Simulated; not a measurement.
**doublet NH−: levels of theory compared**

We compute a comparison of 6 runs (UB2PLYP/3-21G, UHSE06/3-21G, USVWN5/3-21G, USVWN5/6-311G**, UMP2/6-311G**, UCCSDT/3-21G) of doublet NH−. 

The calculation is run with an electronic-structure code.

**What is known from experiment.**

Q: What is the bond length?
A: The isotope-independent Born–Oppenheimer equilibrium distance is 103.606721 ± 0.000013 pm, derived from a Dunham analysis of rotational and ro-vibrational data for NH, ¹⁵NH, ND and ¹⁵ND [1].

Q: What are the rotational constants of ¹⁵ND?
A: Millimetre and submillimetre-wave spectroscopy of a discharge in ¹⁵N₂, D₂ and argon, in a cell cooled by liquid nitrogen, gives B₀ = 261083.4809 ± 0.0096 MHz and B₁ = 253597.797 ± 0.024 MHz, with 1σ statistical errors [1]. Zero-point motion places B₀ about 1.4 % below the equilibrium constant, as half the step from B₀ to B₁ shows.

Q: How large is the spin-spin splitting?
A: For ¹⁵ND in v = 0, the same spectra give the electron spin-spin parameter λ₀ = 27544.852 ± 0.022 MHz [1]; the zero-field splitting D is 2λ.

Q: What are the hyperfine constants?
A: In v = 0 of ¹⁵ND, the Fermi contact constants b_F are −26.519 ± 0.020 MHz for ¹⁵N and −10.062 ± 0.021 MHz for D, and the dipolar constants c are 95.154 ± 0.056 MHz and 14.236 ± 0.078 MHz [1]. The deuterium quadrupole coupling eQq is 0.271 ± 0.093 MHz [1], so its 1σ error is about a third of the value.

Q: Where does NH emit?
A: A peak at 336.0 nm in the optical emission of an Ar/H₂/N₂ hollow cathode discharge is attributed, with reference to earlier work, to the A ³Π–X ³Σ⁻ band [2]. It is the position of an emission band, not a vertical excitation energy.

Sources

[1] "The rotational spectrum of $^{15}$ND. Isotopic-independent Dunham-type analysis of the imidogen radical" (2018, arXiv:1811.02370)
[2] "Generation of Ammonia in a Pulsed Hollow Cathode Discharge Operated in an Ar/H2/N2 Gas Mixture Detected by Fourier Transform Infrared" (2024, doi:10.1021/acssuschemeng.4c08054)

This is context; the session makes no direct comparison.

## 1. The structure to begin with

NH− has 2 atoms, charge -1, and is taken as a doublet. As SMILES of the parent species, `[NH]`. The bond length is the one measured for the parent species. That shape belongs to the parent species and isn't relaxed for this state.

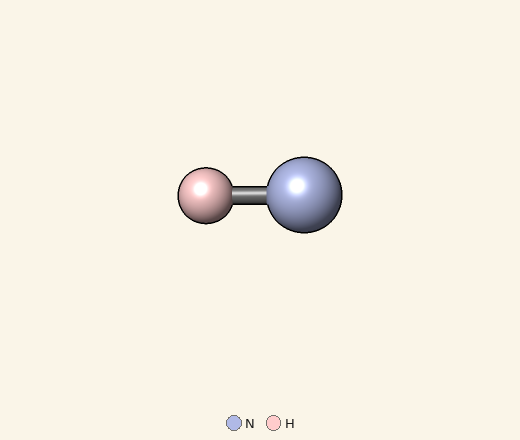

The structure, seen from a chosen angle (nitrogen light blue, hydrogen pink).

## 2. The energy at UB2PLYP/3-21G (run 1)

input.yaml

```yaml
crystal:
  periodic: [false, false, false]
  atoms:
    - symbol: "N"
      position_ang: [0.000000, 0.000000, 0.000000]
    - symbol: H
      position_ang: [0.000000, 0.000000, 1.036210]
basis:
  gaussian:
    orbitals: 3-21G.json
accuracy: high
magnetization:
  spin_polarized: true
  initial_magnetization: 1
total_charge: -1
correlation:
  frozen_orbitals: {H: 0, "N": 1}
hamiltonian:
  xc: {name: B2PLYP}
```

The basis set 3-21G is read from a file made from the Basis Set Exchange's data (not shown).

Launch:

```
dft run input.yaml --threads 1 --pin off --max-ram 2610MiB --events-out events.jsonl --progress --plain --runs-dir runs
```

The program printed:

```text
Warning: RAYON_NUM_THREADS=1 ignored (pool sized by the plan → 1); use --threads N
Functional definition: B2PLYP
  name "B2PLYP"
  parameter a = 0.53
  parameter c = 0.27
  exchange = (1 - a)*b88_x + a*exact_x
  correlation = (1 - c)*lyp_c + c*(mp2_os + mp2_ss)
210 factors; integrals over basis functions are off by at most 6.8e-9 eV
mean field evaluation 1: about -1488.9084 eV, gradient 7.0e0 eV
mean field evaluation 2: about -1488.9090 eV, gradient 7.0e0 eV
mean field evaluation 4: about -1489.1613 eV, gradient 7.4e-1 eV
mean field evaluation 8: about -1489.1633 eV, gradient 8.3e-3 eV
mean field evaluation 16: about -1489.1633 eV, gradient 2.5e-7 eV
mean field -1489.16329289 eV, -54.7257416227 hartree, gradient 2.6e-8 eV, S^2 0.751523; 0 other end points of the search recorded, 0 dependent functions left out
1 core orbitals not correlated: weight in the atoms' cores, before any rotation towards them, 1.000 or more for the frozen orbitals, at most 0.000 for the correlated occupied ones
reference -1489.16330240 eV, -54.7257419721 hartree; 4, 3 occupied and 6, 7 virtual orbitals, 210 factors
second order -2.41049630 eV of doubles, -0.00000000 eV of singles
Total energy: -1489.81413640 eV, -54.7496596804 hartree
```

Run time: 0.5 s. Hardware: 1 thread of Arm Neoverse V1, shared host.

## 3. A single-point energy at UHSE06/3-21G (run 2)

molecule.yaml

```yaml
crystal:
  periodic: [false, false, false]
  atoms:
    - {symbol: "N", position_ang: [0.000000, 0.000000, 0.000000]}
    - {symbol: H, position_ang: [0.000000, 0.000000, 1.036210]}
basis:
  gaussian:
    orbitals: 3-21G.json
hamiltonian:
  xc: {name: HSE06}
total_charge: -1
accuracy: high
magnetization:
  spin_polarized: true
  initial_magnetization: 1
```

The basis set 3-21G is read from a file made from the Basis Set Exchange's data (not shown).

Launch:

```
dft run molecule.yaml --threads 1 --pin off --max-ram 2610MiB --events-out events.jsonl --progress --plain --runs-dir runs
```

The program printed:

```text
Warning: RAYON_NUM_THREADS=1 ignored (pool sized by the plan → 1); use --threads N
Functional definition: HSE06
  name "HSE06"
  parameter a = 0.25
  parameter omega = 0.11/bohr
  exchange = pbe_x - a*pbe_x_sr(omega) + a*exact_x_sr(omega)
  correlation = pbe_c
210 factors; integrals over basis functions are off by at most 6.8e-9 eV
43 factors; integrals over basis functions are off by at most 7.0e-10 eV
mean field evaluation 1: about -1489.9074 eV, gradient 6.4e0 eV
mean field evaluation 2: about -1490.0251 eV, gradient 4.3e0 eV
mean field evaluation 4: about -1490.0946 eV, gradient 8.0e-2 eV
mean field evaluation 8: about -1490.0924 eV, gradient 1.6e-3 eV
mean field evaluation 16: about -1490.0924 eV, gradient 2.9e-8 eV
mean field -1490.09244005 eV, -54.7598871511 hartree, gradient 2.9e-8 eV, S^2 0.751065; 0 other end points of the search recorded, 0 dependent functions left out
reference -1490.09244092 eV, -54.7598871830 hartree; 5, 4 occupied and 6, 7 virtual orbitals, 210 factors
Total energy: -1490.09244092 eV, -54.7598871830 hartree
```

It took 0.68 s on 1 thread of Arm Neoverse V1, shared host.

Run 3 isn't shown in full; the table further down has it.

## 4. The energy at USVWN5/6-311G(d,p) (run 4)

molecule.yaml, as its differences from that of step 3:

```diff
@@ -7,7 +7,5 @@
   gaussian:
-    orbitals: 3-21G.json
-hamiltonian:
-  xc: {name: HSE06}
+    orbitals: 6-311G_st__st_.json
+accuracy: high
 total_charge: -1
-accuracy: high
 magnetization:
@@ -15 +13,3 @@
   initial_magnetization: 1
+hamiltonian:
+  xc: {name: SVWN5}
```

The basis set 6-311G** is read from a file made from the Basis Set Exchange's data (not shown).

Launch:

```
dft run molecule.yaml --threads 1 --pin off --max-ram 2610MiB --events-out events.jsonl --progress --plain --runs-dir runs
```

The program printed:

```text
Warning: RAYON_NUM_THREADS=1 ignored (pool sized by the plan → 1); use --threads N
Functional definition: SVWN5
  name "SVWN5"
  exchange = slater_x
  correlation = vwn5_c
357 factors; integrals over basis functions are off by at most 3.4e-9 eV
mean field evaluation 1: about -1488.8333 eV, gradient 1.0e1 eV
mean field evaluation 2: about -1488.2776 eV, gradient 1.5e1 eV
mean field evaluation 4: about -1489.2024 eV, gradient 6.7e-1 eV
mean field evaluation 8: about -1489.2027 eV, gradient 4.7e-3 eV
mean field evaluation 16: about -1489.2027 eV, gradient 1.1e-6 eV
mean field -1489.20271907 eV, -54.7271905080 hartree, gradient 9.1e-8 eV, S^2 0.751729; 1 other end points of the search recorded, 0 dependent functions left out
reference -1489.20272098 eV, -54.7271905781 hartree; 5, 4 occupied and 19, 20 virtual orbitals, 357 factors
Total energy: -1489.20272098 eV, -54.7271905781 hartree
```

Wall time 0.5 s (1 thread of Arm Neoverse V1, shared host).

Run 5 isn't shown in full; the table further down has it.

## 5. The energy at UCCSDT/3-21G (run 6)

job.yaml

```yaml
crystal:
  periodic: [false, false, false]
  atoms:
    - {symbol: "N", position_ang: [0.000000, 0.000000, 0.000000]}
    - {symbol: H, position_ang: [0.000000, 0.000000, 1.036210]}
basis:
  gaussian:
    orbitals: 3-21G.json
total_charge: -1
magnetization:
  spin_polarized: true
  initial_magnetization: 1
correlation:
  method: ccsdt
  frozen_orbitals: {H: 0, "N": 1}
accuracy: high
scf:
  omitted_lower_state_checks: [cluster_reference, increment]
```

The basis set 3-21G is read from a file made from the Basis Set Exchange's data (not shown).

Launch:

```
dft run job.yaml --threads 1 --pin off --max-ram 2610MiB --events-out events.jsonl --progress --plain --runs-dir runs
```

The program printed:

```text
Warning: RAYON_NUM_THREADS=1 ignored (pool sized by the plan → 1); use --threads N
[... 12 lines left out ...]
1 core orbitals not correlated: weight in the atoms' cores, before any rotation towards them, 1.000 or more for the frozen orbitals, at most 0.000 for the correlated occupied ones
[... 23 lines left out ...]
Total energy: -1485.96780193 eV, -54.6083094956 hartree
Checks for a lower state left out: cluster_reference, increment
```

Run time: 0.78 s. Hardware: 1 thread of Arm Neoverse V1, shared host.

## 6. All runs side by side

| run | level | frozen core orbitals | energy (Eh) | ⟨S²⟩ | wall time |
| --- | --- | --- | --- | --- | --- |
| 1 | UB2PLYP/3-21G | 1 | -54.749660 | 0.752 | 0.5 s |
| 2 | UHSE06/3-21G | – | -54.759887 | 0.751 | 0.68 s |
| 3 | USVWN5/3-21G | – | -54.346031 | 0.751 | 0.38 s |
| 4 | USVWN5/6-311G** | – | -54.727191 | 0.752 | 0.5 s |
| 5 | UMP2/6-311G** | 1 | -55.035122 | 0.755 | 0.18 s |
| 6 | UCCSDT/3-21G | 1 | -54.608309 | 0.753 | 0.78 s |

## 7. What came out

| quantity | value |
| --- | --- |
| run 6: total energy | -54.60831 Eh |
| run 6: correlation energy (1 core orbital frozen) | -83.9 mEh |
| run 6: ⟨S²⟩ of the reference determinant | 0.753 |
| run 6: T1 diagnostic | 0.005 |

**Reading.** Totals of different functionals can't be ranked against each other. All runs together took 3 s, the longest 0.78 s.
